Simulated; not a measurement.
# CH7NSi3: single-point calculation

- system: CH7NSi3
- method: UKS RPBE-d4/def2-TZVP

Some settings of this run were made unusual or wrong on purpose. The geometry was changed on purpose from one at this level: PBE0-D4/def2-TZVP.

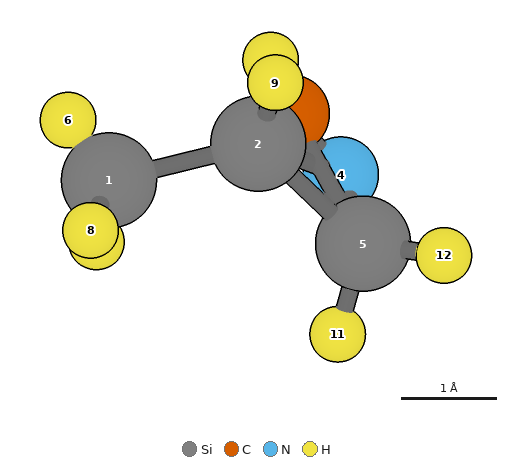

**Figure 1.** The input geometry (ball-and-stick view, seen at a tilt; atoms are numbered from 1 in the order of the input).

## Input
```yaml
crystal:
  periodic: [false, false, false]
  atoms:
    - {symbol: Si, position_ang: [-1.251534, 0.755326, 0.456750]}
    - {symbol: Si, position_ang: [0.129064, -0.085853, 0.544126]}
    - {symbol: C, position_ang: [0.971294, 0.392210, -0.207878]}
    - {symbol: N, position_ang: [1.111014, -0.160851, -0.908734]}
    - {symbol: Si, position_ang: [0.534907, -1.144898, -0.639133]}
    - {symbol: H, position_ang: [-1.175910, 1.427064, 0.821771]}
    - {symbol: H, position_ang: [-1.477109, 0.805153, -0.464986]}
    - {symbol: H, position_ang: [-2.024551, 0.172791, 0.881462]}
    - {symbol: H, position_ang: [0.349062, -0.219840, 1.542651]}
    - {symbol: H, position_ang: [1.306130, 1.053645, -0.209439]}
    - {symbol: H, position_ang: [-0.113010, -1.362917, -1.408436]}
    - {symbol: H, position_ang: [0.916304, -2.007929, -0.409102]}
basis:
  gaussian: {orbitals: def2-TZVP}
magnetization: {spin_polarized: true, initial_magnetization: 0}
hamiltonian: {xc: {name: RPBE}, dispersion: d4}
scf: {lower_state_search: light}
```

Launched with:
```bash
dft run in.yaml --threads 4 --pin off --events-out ev --progress --plain --max-ram 10444MiB
```

## The program's output
```
Functional definition: RPBE
  name "RPBE"
  cite "Hammer, Hansen & Nørskov, Phys. Rev. B 59, 7413 (1999) doi:10.1103/PhysRevB.59.7413"
  cite "Perdew, Burke & Ernzerhof, Phys. Rev. Lett. 77, 3865 (1996) doi:10.1103/PhysRevLett.77.3865"
  parameter kappa = 0.804
  parameter beta = 0.06672455060314922
  exchange = rpbe_x(kappa = kappa, mu = beta*pi^2/3)
  correlation = pbe_c(beta = beta)
1399 factors; their error is unknown
mean field evaluation 1: about -26126.6212 eV, gradient 1.1e2 eV
mean field evaluation 2: about -25683.1985 eV, gradient 2.7e2 eV
mean field evaluation 4: about -26141.5998 eV, gradient 7.4e1 eV
mean field evaluation 8: about -26172.4921 eV, gradient 5.6e-1 eV
mean field evaluation 16: about -26172.4647 eV, gradient 6.5e-4 eV
mean field -26172.46474643 eV, -961.8203390977 hartree, gradient 2.4e-5 eV, S^2 0.000000; 0 other end points of the search recorded, 0 dependent functions left out
reference -26172.46479356 eV, -961.8203408296 hartree; 31, 31 occupied and 184, 184 virtual orbitals, 1399 factors
Total energy: -26174.01629261 eV, -961.8773573679 hartree
```

## What the run reported

| quantity | value |
| --- | --- |
| outcome | converged |
| total energy | −26174.0163 eV |
| mean-field energy | −26172.4648 eV |
| dispersion energy | −1.5515 eV |
| SCF solution under orbital rotations | stable |
| hardware | 4 threads of Arm Neoverse V1, 23 GiB of memory available, shared host |
| wall time | 4.7 s (CPU time 17 s) |
| peak memory | 0.37 GiB |

## Diagnosis

The input was spoiled on purpose: squeeze. The run converged all the same; its numbers are those of the faulty input and shouldn't be used.
